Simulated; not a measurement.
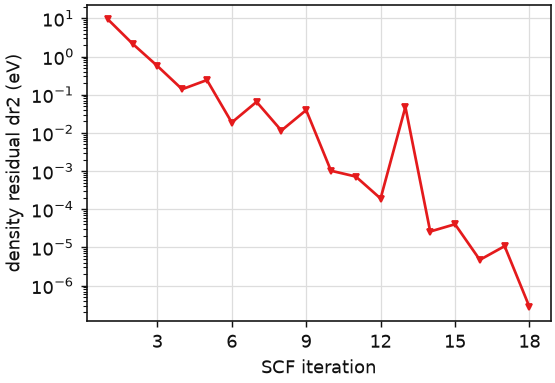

The plot shows the SCF iterations of a calculation: density residual dr2.

The run: EuCd2Sb2 (P-3m1, 5 atoms in the cell), by DFT PBE, spin-orbit coupling, plane waves, PAW; cutoff 420 eV, 8×8×4 k-mesh, Gaussian smearing of 0.05 eV.

Q: Was self-consistency reached?

A: It was still iterating, at step 18, when the time limit ended it. The residual goes from 10 at the first step to 2.8 × 10⁻⁷ at the last. The program keeps the magnetisation out of the quasi-Newton mixer until iteration 11 and then restarts the mixer with it.

Cost: the PBE single point with spin-orbit coupling behind this was stopped at its time limit after 3.7 min of wall time on 4 threads of Arm Neoverse V2. Shared host; development build.
